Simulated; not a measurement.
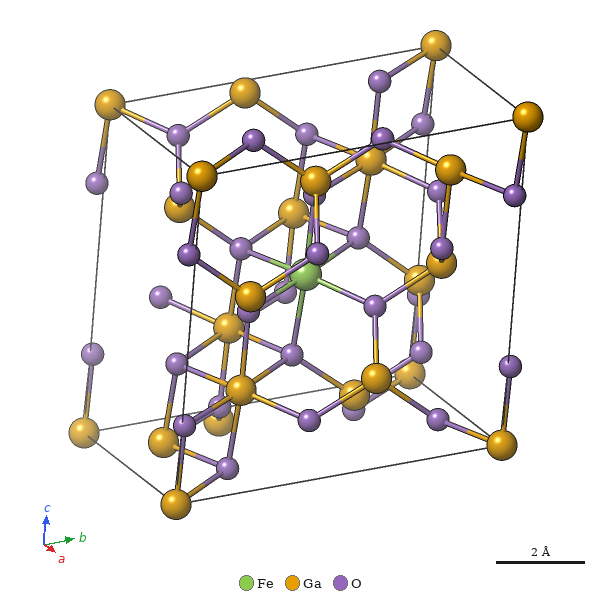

A ball-and-stick rendering, viewed slightly off an axis. The supercell is drawn as a box. The host is Ga2O3, in a cell of 40 sites, and the cell is neutral.

Question: Describe the defect.

Answer: Iron on a gallium site (a substitutional impurity). It is bonded to six O in a distorted octahedral arrangement at about 2.0 to 2.1 Å.

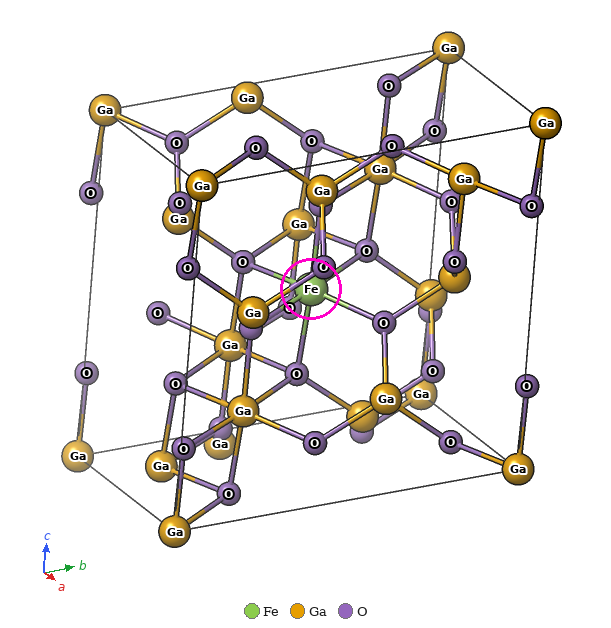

The same cell with a ring at the defect's site.

The atoms were relaxed in the host's cell with DFT r2SCAN, scalar-relativistic, plane waves, PAW.

Time and hardware: the r2SCAN relaxation behind this took 3.7 min of wall time on 8 threads of Intel Xeon at 2.5 GHz (Skylake/Cascade Lake). Shared machine; development build.
